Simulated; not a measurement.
# Run report: ZnInGaO₄ (charge +0.1), single-point calculation

ZnInGaO₄ (7 atoms in the cell, total charge +0.1), computed with DFT PBE, scalar-relativistic, plane waves, PAW, no spin polarisation.

The structure derives from a Materials Project entry. Figures and captions count atoms from 1; the log counts them from 0 in places.

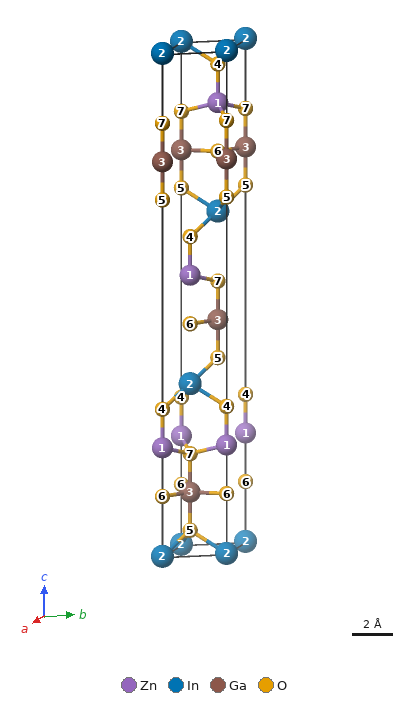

**Figure 1.** The input geometry (ball-and-stick view of the cell 3 times as large as that of the calculation, set on its symmetry axes, seen slightly off an axis; atoms are numbered from 1 in the order of the input).

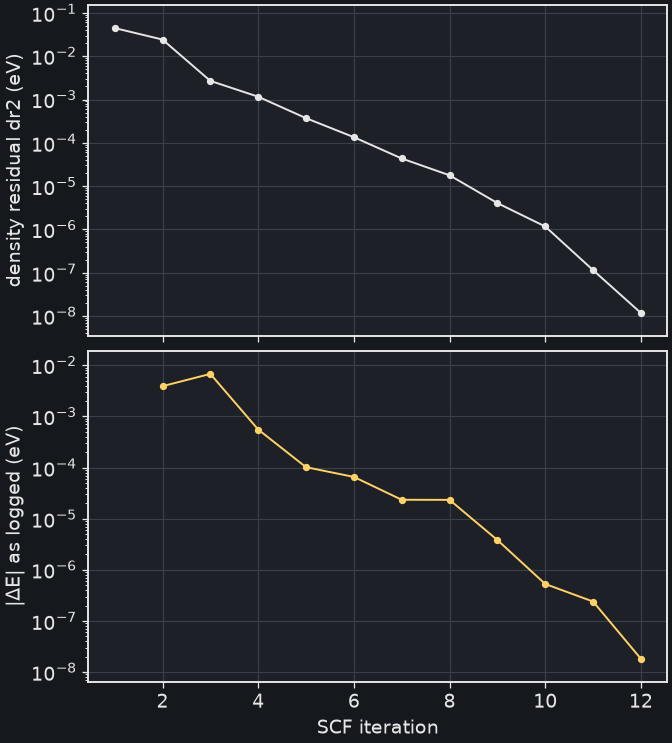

**Figure 2.** Convergence of the self-consistent field: density residual dr2 and size of the energy change against the SCF iteration. The residual falls at every step.

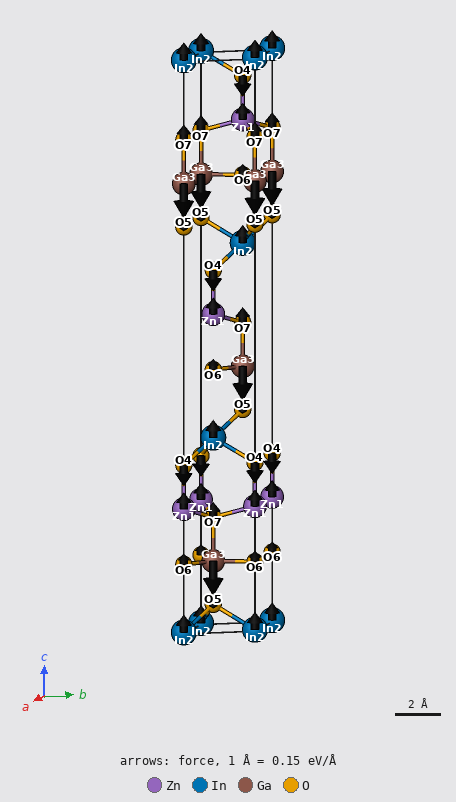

**Figure 3.** Forces on the atoms as black arrows (ball-and-stick view of the cell 3 times as large as that of the calculation, set on its symmetry axes, seen slightly off an axis; atoms are numbered from 1 in the order of the input). The largest act on Ga3 (0.24 eV/Å); O4 (0.15 eV/Å); In2 (0.12 eV/Å); Zn1 (0.11 eV/Å), among others. The geometry is not a stationary point of this energy.

The input and output of the run follow.

## Input
```yaml
crystal:
  lattice:
    - [-1.6803268679, 2.9104115085, 0.0]
    - [-3.3606537358, 0.0, 0.0]
    - [-1.6803268679, 0.9701371695, 8.713405462]
  atoms:
    - { symbol: Zn, position: [0.781618, 0.781618, 0.655146] }
    - { symbol: In, position: [0.997232, 0.997232, 0.008304] }
    - { symbol: Ga, position: [0.212966, 0.212966, 0.361102] }
    - { symbol: O, position: [0.704857, 0.704857, 0.885429] }
    - { symbol: O, position: [0.288642, 0.288642, 0.134074] }
    - { symbol: O, position: [0.878283, 0.878283, 0.365151] }
    - { symbol: O, position: [0.136401, 0.136401, 0.590797] }
total_charge: 0.1
basis:
  ecutwfc: 500
  fft_grid_basis: typed
kpoints:
  mp_grid: { grid: [9, 9, 10] }
hamiltonian:
  xc: pbe
  pseudopotentials: { kind: paw }
scf:
  occupations: { method: gaussian, width: 0.05 }
output:
  forces: true
  stress: true
  eigenvalues: true
  bader: true
  write_density: true
  volumetric_format: npy
```

Command:
```bash
dft run input.yaml --threads 2 --pin off --max-ram 4096MiB --backend cpu --events-out ev --progress --plain --runs-dir out
```

## What the program printed
```
Warning: crystal.symmetry: narrowed to the stabiliser of the k-point mesh — unitary ops 6 → 2; excluded 4 operations that carry a point of the 9×9×10 mesh (shift [0, 0, 0]) off the mesh (the run samples exactly the mesh kpoints.mp_grid names, as under crystal.symmetry.detect: false, and its converged state has the mesh's symmetry, not the crystal's; ε∞, the Born charges and the force constants of a linear response (`dielectric:` by the response, `phonons.method: dfpt`) are averaged over those of the crystal's operations that the state keeps within a tolerance, where `mesh_tensors`, `unaveraged_element` or `gamma_mean_max_change_ev_ang2` stands beside them; a row that `dielectric.field_direction` solves alone is averaged likewise, with nothing beside; a Γ-centred mesh of equal divisions is mapped onto itself by every operation and keeps the whole group, as does a half-shifted one under kpoints.further_shifts: images)
Engine: dft, x86_64-unknown-linux-gnu
Pseudopotentials: kind: paw
Pseudopotential: Zn, paw, valence charge 12, recommended cutoff 420 eV (normal), Zn.paw
Pseudopotential: In, paw, valence charge 13, recommended cutoff 420 eV (normal), In.paw
Pseudopotential: Ga, paw, valence charge 13, recommended cutoff 420 eV (normal), Ga.paw
Pseudopotential: O, paw, valence charge 6, recommended cutoff 420 eV (normal), O.paw
Functional definition: PBE
  parameter kappa = 0.804
  parameter beta = 0.06672455060314922
  exchange = pbe_x(kappa = kappa, mu = beta*pi^2/3)
  correlation = pbe_c(beta = beta)
Crystal: 7 atoms, lattice volume = 85.225 Å³
Basis set: ecut = 500 eV, 2179 PW (Γ), exchange–correlation on 50×50×144 points (8 copies of the dense FFT grid, shifted against one another)
Bands: 38, of which v1, the nominal top of the filled ones, is band 31 counted from 1 (30 counted from 0)
Symmetry: 2 space group operations
k-points: 230 of 810 (time reversal used)
Non-local potential: Zn, projectors of the file, l = 0: 2, l = 1: 2, l = 2: 3, l = 3: 1
Non-local potential: In, projectors of the file, l = 0: 2, l = 1: 2, l = 2: 2, l = 3: 2
Non-local potential: Ga, projectors of the file, l = 0: 2, l = 1: 2, l = 2: 3, l = 3: 1
Non-local potential: O, projectors of the file, l = 0: 2, l = 1: 2, l = 2: 1
PAW form: soft (Blöchl's): semilocal exchange-correlation on the pseudo side does not see the compensation charge
PAW one-centre angular grid: Zn, 590 points (default); XC on 64 Gauss nodes
PAW one-centre angular grid: In, 590 points (default); XC on 64 Gauss nodes
PAW one-centre angular grid: Ga, 590 points (default); XC on 64 Gauss nodes
PAW one-centre angular grid: O, 110 points (default); XC on 64 Gauss nodes
Initial density: superposition of atomic densities (neutral atoms scaled as one to the charged cell's electrons: chi_scale 0, normalization atom), corrected by the library's trained network
Initial wavefunctions: pseudopotential atomic-orbital guess
Functional: x = pbe(κ = 0.804, μ = 0.2195149727645171), c = pbe(β = 0.06672455060314922)
SCF iter   1: F=—  HF=-14971.891057 eV  |F-HF|=—  |Δ(HF+E_count)|=         —  Δρ=6.10e-3  dr2=4.46e-2  ethr=1.77e-3  ⟨swp⟩=6.1  Hψ=33804  notcnv=0  defer=12
preconditioner: auto → LDOS  [insulator: Δε(μ)=0.080 eV  Ē_g=15.482 eV  σ=0.050 eV  W_gap=0.62  n_scr=30 (ndim 8)  ℏωp=31.6 eV  f_vac=0.049  D(μ)=1.82/eV (n_scr^D=4)  ε∞_Penn≈5.2  β→1.0]
SCF iter   2: F=—  HF=-14971.887133 eV  |F-HF|=—  |Δ(HF+E_count)|=   3.92e-3  Δρ=4.21e-3  dr2=2.42e-2  ethr=7.20e-5  ⟨swp⟩=2.0  Hψ=17997  notcnv=0  defer=405
SCF iter   3: F=—  HF=-14971.880328 eV  |F-HF|=—  |Δ(HF+E_count)|=   6.81e-3  Δρ=1.73e-3  dr2=2.69e-3  ethr=3.90e-5  ⟨swp⟩=2.0  Hψ=15750  notcnv=0  defer=405
SCF iter   4: F=—  HF=-14971.879772 eV  |F-HF|=—  |Δ(HF+E_count)|=   5.56e-4  Δρ=1.11e-3  dr2=1.16e-3  ethr=4.35e-6  ⟨swp⟩=2.5  Hψ=12669  notcnv=0  defer=175
automatic band count: iteration 4 solves 37 bands in place of 38: the levels show a gap, and the empty bands left out lie too high to hold charge; the band table lists the bands solved (type scf.n_extra_bands for more)
SCF iter   5: F=—  HF=-14971.879670 eV  |F-HF|=—  |Δ(HF+E_count)|=   1.02e-4  Δρ=6.64e-4  dr2=3.71e-4  ethr=1.88e-6  ⟨swp⟩=1.0  Hψ=8335  notcnv=0  defer=175
SCF iter   6: F=—  HF=-14971.879604 eV  |F-HF|=—  |Δ(HF+E_count)|=   6.58e-5  Δρ=4.13e-4  dr2=1.35e-4  ethr=5.99e-7  ⟨swp⟩=2.5  Hψ=12184  notcnv=0  defer=175
SCF iter   7: F=—  HF=-14971.879581 eV  |F-HF|=—  |Δ(HF+E_count)|=   2.35e-5  Δρ=1.95e-4  dr2=4.35e-5  ethr=2.17e-7  ⟨swp⟩=2.0  Hψ=12001  notcnv=0  defer=175
SCF iter   8: F=—  HF=-14971.879557 eV  |F-HF|=—  |Δ(HF+E_count)|=   2.34e-5  Δρ=1.52e-4  dr2=1.78e-5  ethr=7.03e-8  ⟨swp⟩=2.0  Hψ=12363  notcnv=0  defer=175
SCF iter   9: F=—  HF=-14971.879554 eV  |F-HF|=—  |Δ(HF+E_count)|=   3.83e-6  Δρ=5.59e-5  dr2=4.06e-6  ethr=2.87e-8  ⟨swp⟩=2.0  Hψ=11524  notcnv=0  defer=175
SCF iter  10: F=—  HF=-14971.879553 eV  |F-HF|=—  |Δ(HF+E_count)|=   5.29e-7  Δρ=3.44e-5  dr2=1.17e-6  ethr=6.56e-9  ⟨swp⟩=1.0  Hψ=8338  notcnv=0  defer=175
SCF iter  11: F=—  HF=-14971.879553 eV  |F-HF|=—  |Δ(HF+E_count)|=   2.40e-7  Δρ=1.04e-5  dr2=1.15e-7  ethr=1.89e-9  ⟨swp⟩=2.0  Hψ=11687  notcnv=0  defer=175
SCF iter  12: F=-14971.879553 eV  HF=-14971.879553 eV  |F-HF|=1.07e-8  |Δ(HF+E_count)|=   1.82e-8  Δρ=3.45e-6  dr2=1.18e-8  ethr=1.62e-10  ⟨swp⟩=6.3  Hψ=31270  notcnv=0
SCF 1 converged in 12 iterations: F = -14971.879553 eV  dr2 = 1.18e-8
  greatest PAW one-centre occupation: 0.997 electrons in one spin orbital (limit 2), on the Ga atom at site 2 (counted from 0), in its partial waves of l = 2
SCF converged after 12 iterations
Free energy (F): -14971.879553 eV
Harris-Foulkes:  -14971.879553 eV  (|F-HF|=1.07e-8)
Internal energy: -14971.875972 eV  (E = F + TS)
E sigma→0 (E₀):  -14971.877763 eV
Entropy (-TS):   -0.003581 eV (-0.512 meV/atom)
Fermi energy:    7.562361 eV
--- Per-component energies (eV) ---
  E_band       = -12.922836
  E_kinetic    = 1187.885094
  E_local      = -5937.017140  (includes V_loc(G=0)·N_el)
  E_nonlocal   = 1616.679659
  E_hartree    = 2492.776495
  E_xc         = -710.040873
  E_vxc        = -578.140826  (∫ρ·V_xc dr)
  E_paw        = -8624.275361  (= ΣΔE_a)
  E_vpaw       = -1287.884644  (= ΣTr[D̂ρ^β])
  E_aug_tail   = 0.003924  (compensation charges beyond the density's cutoff)
  E_ewald      = -4997.887771
  E_smearing   = -0.003581  (= −TS)
  E_closure    = -0.000000  (closes the sum)
  E_deformation_potential = 1.580779  (in the stress; not in F)
  Σ components = -14971.879553   (vs F -14971.879553, Δ=0.00e0)
--- Forces (eV/Å), atoms counted from 1 ---
  atom   1  Zn     0.00000128    -0.00000074     0.11474567
  atom   2  In     0.00000403    -0.00000233     0.12297210
  atom   3  Ga    -0.00000008     0.00000005    -0.24094573
  atom   4  O     -0.00000044     0.00000026    -0.14580669
  atom   5  O     -0.00000164     0.00000095    -0.02972845
  atom   6  O      0.00000083    -0.00000048     0.07397341
  atom   7  O     -0.00000032     0.00000018     0.10470559
  max |Σ_I F_I| component: 8.41e-5 eV/Å
--- Stress (GPa, compression-positive) ---
       -0.433663      -0.000010       0.000012
       -0.000010      -0.433674      -0.000007
        0.000012      -0.000007      -0.600439
  P = ⅓ Tr σ = -0.4893 GPa (-4.893 kbar)
--- Band table (eV; the first three rows and the last of 230) ---
  k-point 0: bands = ["-10.6396", "-9.6871", "-9.3285", "-8.7379", "-5.5799", "-5.5799", "-5.2019", "-5.2019", "-4.8685", "-4.7817", "-4.7817", "-4.5761", "-4.4627", "-4.4627", "2.6499", "2.6499", "2.7216", "2.9610", "3.6435", "3.6435", "4.2944", "5.4125", "5.4125", "5.5498", "6.5706", "6.5706", "7.1062", "7.1062", "7.2536", "7.6090", "7.6090", "8.9067", "12.0416", "12.6152", "13.6606", "17.9277", "17.9277"]
  k-point 1: bands = ["-10.6379", "-9.6962", "-9.3220", "-8.7363", "-5.5799", "-5.5799", "-5.2019", "-5.2019", "-4.8732", "-4.7817", "-4.7817", "-4.5723", "-4.4626", "-4.4626", "2.6500", "2.6500", "2.6812", "3.0101", "3.6436", "3.6436", "4.2849", "5.4111", "5.4111", "5.5763", "6.5745", "6.5745", "7.1036", "7.1036", "7.1656", "7.6089", "7.6089", "9.0141", "11.9121", "12.6802", "13.6873", "17.9286", "17.9286"]
  k-point 2: bands = ["-10.6333", "-9.7185", "-9.3065", "-8.7321", "-5.5799", "-5.5799", "-5.2019", "-5.2019", "-4.8849", "-4.7817", "-4.7817", "-4.5630", "-4.4626", "-4.4626", "2.6102", "2.6500", "2.6500", "3.1048", "3.6440", "3.6440", "4.2596", "5.4073", "5.4073", "5.6538", "6.5849", "6.5849", "6.9539", "7.0967", "7.0967", "7.6087", "7.6087", "9.2836", "11.6254", "12.7836", "13.7558", "17.9312", "17.9312"]
  k-point 229: bands = ["-9.9289", "-9.3339", "-9.0682", "-8.9730", "-5.3684", "-5.2911", "-5.2213", "-5.1913", "-4.8946", "-4.6942", "-4.5772", "-4.4332", "-4.3088", "-3.7423", "1.1226", "2.7206", "2.8774", "3.0014", "3.1750", "3.5679", "3.7571", "3.9076", "4.0399", "4.5251", "5.1017", "5.5522", "5.6385", "6.3592", "6.8299", "7.1478", "7.5456", "13.2997", "13.8994", "14.5990", "15.2027", "16.0504", "16.6109"]
--- Bader charges: 7 sites ---
  site symbol  charge [e]  shift [e]
     0     Zn      1.2673     0.0093
     1     In      1.8489     0.0000
     2     Ga      1.8772     0.0111
     3      O     -1.2081     0.0025
     4      O     -1.2237     0.0020
     5      O     -1.2632     0.0071
     6      O     -1.1984     0.0088
  estimated error of the sums over rays = 4.2e-4 e
```

## Results in brief

- outcome: converged
- space group (tolerance 0.01 Å): R3m (160)
- electrons treated: 61.900
- free energy: −14971.8796 eV
- Fermi energy: 7.562 eV
- gap on the k-point mesh: none (metallic)
- pressure: −0.49 GPa
- largest force (length of the vector): 0.241 eV/Å
- hardware: 2 threads of Intel Xeon @ 2.50GHz (Skylake/Cascade Lake), 32 GiB of memory available, shared host
- wall time: 99 s (CPU time 3.3 min)
- peak memory: 0.93 GiB

## Remarks

The program warns: the k-point mesh lowers the symmetry that the run can use.
